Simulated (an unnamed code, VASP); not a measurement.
## Cross-check of ZrSiS between VASP and the unnamed code

Aim: how closely do two programs agree when they are given the same cell, functional and k mesh?

Program: the unnamed code. Level of theory: plane waves, with VASP 6.6.1 beside it; zone-centre phonons at PBEsol and zone-centre phonons at PBEsol with D3(BJ). Results are calculated unless marked as measured.

## Step 1: The structure

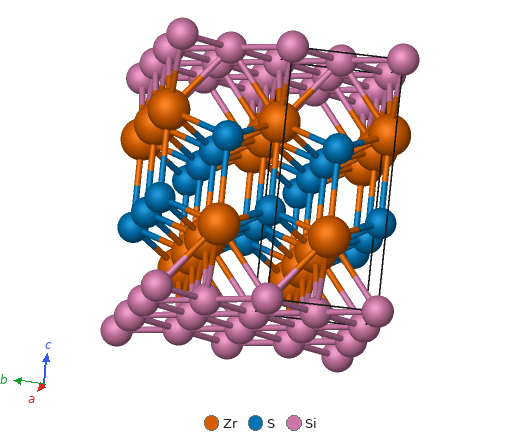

The starting structure, seen from a free direction (zirconium orange, sulfur blue, silicon pink). 3×2×1 cells are drawn. Some periodic images of atoms are drawn too.

As a file:

```cif
data_structure
_symmetry_space_group_name_H-M 'P4/nmm:1'
_symmetry_Int_Tables_number 129
_cell_length_a 3.5168
_cell_length_b 3.5168
_cell_length_c 8.0508
_cell_angle_alpha 90.000
_cell_angle_beta 90.000
_cell_angle_gamma 90.000
_cell_volume 99.57
loop_
_atom_site_label
_atom_site_type_symbol
_atom_site_symmetry_multiplicity
_atom_site_Wyckoff_symbol
_atom_site_fract_x
_atom_site_fract_y
_atom_site_fract_z
_atom_site_occupancy
Zr1 Zr 2 c 0.50000 0.00000 0.72965 1
S1 S 2 c 0.50000 0.00000 0.37949 1
Si1 Si 2 a 0.50000 0.50000 0.00000 1
```

## Step 2: unnamed code: zone-centre phonons, PBEsol

The unnamed code runs on its default PAW (the set named soft_2) files.

Second derivatives magnify differences that forces hide, and they need a tight electronic threshold.

Contents of input.yaml:

```yaml
crystal:
  lattice:
    - [3.5167581037, 0.0, 0.0]
    - [0.0, 3.5167581037, 0.0]
    - [0.0, 0.0, 8.0508408734]
  atoms:
    - { symbol: Zr, position: [0.5, 0.0, 0.7296549075] }
    - { symbol: Zr, position: [0.0, 0.5, 0.2703450925] }
    - { symbol: S, position: [0.5, 0.0, 0.3794925939] }
    - { symbol: S, position: [0.0, 0.5, 0.6205074061] }
    - { symbol: Si, position: [0.5, 0.5, 0.0] }
    - { symbol: Si, position: [0.0, 0.0, 0.0] }
hamiltonian:
  xc: pbesol
  pseudopotentials: { kind: paw }
kpoints:
  mp_grid: { grid: [8, 8, 4] }
scf:
  occupations: { method: gaussian, width: 0.05 }
phonons:
  method: dfpt
  qpoints: [[0, 0, 0]]
```

Started as:

```
$ dft run input.yaml --threads 4 --pin off --max-ram 9216MiB --backend cpu --events-out ev --progress --plain --runs-dir out
```

Numbers of over 12 decimals in the logs are rounded to 6 here.

Log:

```text
zone centre: on kpoints.mp_grid the ground state, and the responses unless they are solved on pairs of k-points, stand on 75 of the mesh's 256 k-points, reduced under 4 symmetry operations, with k and −k counted as one. Each operation leaves every solved displacement unchanged or reverses it
Engine: dft, aarch64-unknown-linux-gnu
Pseudopotentials: kind: paw
Pseudopotential: Zr, paw, valence charge 12, recommended cutoff 420 eV (normal), Zr.paw
Pseudopotential: S, paw, valence charge 6, recommended cutoff 420 eV (normal), S.paw
Pseudopotential: Si, paw, valence charge 4, recommended cutoff 420 eV (normal), Si.paw
Functional definition: PBEsol
  exchange = pbesol_x
  correlation = pbesol_c
Crystal: 6 atoms, lattice volume = 99.569 Å³
Basis set: ecut = 420 eV, 1943 PW (Γ), exchange–correlation on 48×48×108 points (8 copies of the dense FFT grid, shifted against one another)
Bands: 28, of which v1, the nominal top of the filled ones, is band 22 counted from 1 (21 counted from 0)
Symmetry: 16 space group operations
k-points: 75 of 256 (irreducible under 4 space group operations, time reversal used)
Non-local potential: Zr, projectors of the file, l = 0: 3, l = 1: 2, l = 2: 2, l = 3: 2
Non-local potential: S, projectors of the file, l = 0: 2, l = 1: 2, l = 2: 2
Non-local potential: Si, projectors of the file, l = 0: 2, l = 1: 2, l = 2: 2
PAW form: soft (Blöchl's): semilocal exchange-correlation on the pseudo side does not see the compensation charge
PAW frozen core: Zr, regenerated for the run's functional, and the local potential with it (the file was generated under x = pbe(κ = 0.804, μ = 0.219515), c = pbe(β = 0.066725))
PAW frozen core: S, regenerated for the run's functional, and the local potential with it (the file was generated under x = pbe(κ = 0.804, μ = 0.219515), c = pbe(β = 0.066725))
PAW frozen core: Si, regenerated for the run's functional, and the local potential with it (the file was generated under x = pbe(κ = 0.804, μ = 0.219515), c = pbe(β = 0.066725))
PAW one-centre angular grid: Zr, 590 points (default); XC on 64 Gauss nodes
PAW one-centre angular grid: S, 110 points (default); XC on 64 Gauss nodes
PAW one-centre angular grid: Si, 110 points (default); XC on 64 Gauss nodes
Initial density: superposition of atomic densities (neutral atoms: chi_scale 0, normalization atom), corrected by the library's trained network
Initial wavefunctions: pseudopotential atomic-orbital guess
Functional: x = pbesol(κ = 0.804, μ = 0.123457), c = pbesol(β = 0.046)
SCF iter   1: F=—  HF=-11278.105157 eV  |F-HF|=—  |Δ(HF+E_count)|=         —  Δρ=5.80e-3  dr2=5.13e-2  ethr=1.77e-3  ⟨swp⟩=6.1  Hψ=9983  notcnv=0
preconditioner: auto → Resta (q_TF=auto, 2.381 Å⁻¹)  ε∞=7.6  [insulator: Δε(μ)=0.091 eV  Ē_g=7.683 eV  σ=0.050 eV  W_gap=0.77  n_scr=26 (ndim 8)  ℏωp=19.7 eV  f_vac=0.000  D(μ)=0.61/eV (n_scr^D=2)  ε∞_Penn≈7.6]
SCF iter   2: F=—  HF=-11278.097090 eV  |F-HF|=—  |Δ(HF+E_count)|=   8.07e-3  Δρ=2.53e-3  dr2=4.40e-3  ethr=1.17e-4  ⟨swp⟩=2.4  Hψ=3476  notcnv=0  defer=64
SCF iter   3: F=—  HF=-11278.097418 eV  |F-HF|=—  |Δ(HF+E_count)|=   3.28e-4  Δρ=9.38e-4  dr2=5.75e-4  ethr=1.00e-5  ⟨swp⟩=2.5  Hψ=3071  notcnv=0  defer=64
SCF iter   4: F=—  HF=-11278.097513 eV  |F-HF|=—  |Δ(HF+E_count)|=   9.51e-5  Δρ=9.83e-5  dr2=6.64e-6  ethr=1.31e-6  ⟨swp⟩=2.9  Hψ=3576  notcnv=0  defer=64
SCF iter   5: F=—  HF=-11278.097511 eV  |F-HF|=—  |Δ(HF+E_count)|=   1.59e-6  Δρ=2.71e-5  dr2=7.08e-7  ethr=1.51e-8  ⟨swp⟩=2.5  Hψ=3147  notcnv=0  defer=64
SCF iter   6: F=—  HF=-11278.097510 eV  |F-HF|=—  |Δ(HF+E_count)|=   1.29e-6  Δρ=5.18e-6  dr2=2.34e-8  ethr=1.61e-9  ⟨swp⟩=2.2  Hψ=2722  notcnv=0  defer=64
SCF iter   7: F=—  HF=-11278.097510 eV  |F-HF|=—  |Δ(HF+E_count)|=   7.77e-9  Δρ=9.14e-7  dr2=1.04e-9  ethr=5.31e-11  ⟨swp⟩=2.0  Hψ=2966  notcnv=0  defer=64
SCF iter   8: F=—  HF=-11278.097510 eV  |F-HF|=—  |Δ(HF+E_count)|=  8.91e-11  Δρ=1.69e-7  dr2=2.47e-11  ethr=2.36e-12  ⟨swp⟩=2.0  Hψ=2720  notcnv=0  defer=64
SCF iter   9: F=-11278.097510 eV  HF=-11278.097510 eV  |F-HF|=1.82e-12  |Δ(HF+E_count)|=  7.28e-12  Δρ=2.56e-8  dr2=5.20e-13  ethr=1.00e-12  ⟨swp⟩=9.3  Hψ=10036  notcnv=0
SCF 1 converged in 9 iterations: F = -11278.097510 eV  dr2 = 5.20e-13
  greatest PAW one-centre occupation: 0.996 electrons in one spin orbital (limit 2), on the Zr atom at site 1 (counted from 0), in its partial waves of l = 0
DFPT response loops at Γ: preconditioner auto → Kerker (q_TF=auto, 2.381 Å⁻¹) (partly filled bands, converged f_vac=0.000); β = 1.00, the filter's whole step (`scf.mixing.beta` (0.50) is not read by the response loops under this deck's `scf.mixing.preconditioner`; to damp them name `kerker` or `kerker_dos`, under which they read `scf.mixing.beta`, and type it under 1.00, their step now; both keys bind the ground state too); Broyden in place of MSR1
SCF converged after 9 iterations
Free energy (F): -11278.097510 eV
Harris-Foulkes:  -11278.097510 eV  (|F-HF|=1.82e-12)
Internal energy: -11278.096612 eV  (E = F + TS)
E sigma→0 (E₀):  -11278.097061 eV
Entropy (-TS):   -0.000897 eV (-0.150 meV/atom)
Fermi energy:    13.059466 eV
--- Per-component energies (eV) ---
  E_band       = -118.339054
  E_kinetic    = 970.937987
  E_local      = -1587.687876  (includes V_loc(G=0)·N_el)
  E_nonlocal   = 269.494236
  E_hartree    = 532.450741
  E_xc         = -629.800961
  E_vxc        = -658.781999  (∫ρ·V_xc dr)
  E_paw        = -7965.872691  (= ΣΔE_a)
  E_vpaw       = -177.202953  (= ΣTr[D̂ρ^β])
  E_aug_tail   = 0.000062  (compensation charges beyond the density's cutoff)
  E_ewald      = -2868.136570
  E_core_change = 0.518461  (= ΣΔE_core)
  E_smearing   = -0.000897  (= −TS)
  E_closure    = -0.000000  (closes the sum)
  Σ components = -11278.097510   (vs F -11278.097510, Δ=0.00e0)
--- Band table (eV; the first three rows and the last of 75) ---
  k-point 0: bands = [... 18 lower, 10.6412, 10.8448, 10.8448, 11.7197, 13.1227, 13.7991, 14.2653, 14.2653, ... 2 higher]
  k-point 1: bands = [... 18 lower, 10.5119, 10.8909, 10.8909, 11.0793, 13.4067, 14.0165, 14.3012, 14.3700, ... 2 higher]
  k-point 2: bands = [... 18 lower, 10.2641, 10.3584, 10.9254, 10.9254, 14.1372, 14.2622, 14.3429, 14.4414, ... 2 higher]
  k-point 74: bands = [... 18 lower, 9.2137, 9.2137, 10.7610, 10.7610, 14.1190, 14.1190, 16.0165, 16.0165, ... 2 higher]
--- Phonons (Γ-DFPT): 6 representative perturbations + reference, on 75 of 256 k-points (Σ response iterations 18) ---
  k mesh reduced under 4 symmetry operations, with k and −k counted as one. Each operation leaves every solved displacement unchanged or reverses it
  ASR residual: 7.633e-5 → 0.000e0 eV/Å²; symmetrization residual: 3.684e-6 eV/Å²
  ASR residual per site (eV/Å²): 1.53e-5 1.53e-5 7.63e-5 7.63e-5 9.65e-6 9.65e-6
  Γ frequencies (cm⁻¹): 0.00 0.00 0.00 132.39 132.39 195.13 195.13 204.49 272.65 286.70 286.70 291.95 307.33 319.66 319.66 341.20 359.97 359.97
  non-analytic LO–TO correction: not included (Born effective charges unavailable; polar crystals: no LO–TO splitting at Γ)
--- Phonons (arbitrary-q DFPT): 1 explicit q-point ---
  q = [0, 0, 0] (of the zone-centre solve; hermiticity 4.88e-7, symmetrization 1.04e-14): 0.00 0.00 0.00 132.39 132.39 195.13 195.13 204.49 272.65 286.70 286.70 291.95 307.33 319.66 319.66 341.20 359.97 359.97
  sum rule: each row above includes the acoustic sum rule's correction from the zone centre's row sums; it moved no ω² by more than (0.80 cm⁻¹)²
```

Run time: 58 s. Hardware: 4 threads of Arm Neoverse N1, shared host; peak memory 1.1 GiB.

The column dr2 measures how far the density is from self-consistency, as an energy; F and HF (Harris–Foulkes) agree once it is small.

(Continued in part 2 of 3.)

[Lines on the potential files, build, host, timing and source positions are cut from VASP's logs without a mark.]

[Logs are printed without paths, hosts, clocks, repeated set-up lines and the standing remarks that a program may print on its own settings, such as how far it seeks lower states.]

[Hosts, paths, dates, database ids (printed as entryN), source tags and the programs' standing remarks are cut or masked in the printed files.]
